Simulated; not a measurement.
# TiBe₂: which moments are parallel?

TiBe₂, cubic, space group Fd3̄m (No. 227). Collinear spins, PBEsol. Red arrows stand for moments up, blue ones for moments down; the arrows' direction in space is only a way to draw them. Other atoms are drawn small. Thin lines mark a cell that repeats in the calculation.

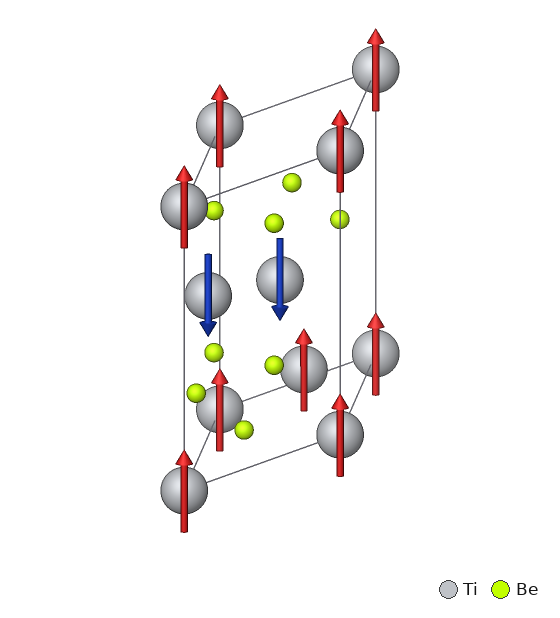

The Ti atoms carry 0.52 μB each, as the program attributes them to the atoms. Counted once each, as many moments point up as down, so the order is antiferromagnetic; the picture shows some atoms more than once. Seen from any one Ti atom, of the 4 Ti at 2.79 Å, 3 are parallel and 1 antiparallel; of the 12 Ti at 4.55 Å, 6 are parallel and 6 antiparallel; of the 12 Ti at 5.34 Å, 3 are parallel and 9 antiparallel. One run doesn't tell whether another order has a lower energy.

Cost of the run (SCF, PBEsol, spin-polarised, TiBe2, 12 atoms, k-mesh 12×12×6, cutoff 420 eV): 17 s of wall time on 4 threads of Intel Xeon Platinum 8488C (Sapphire Rapids), shared host.
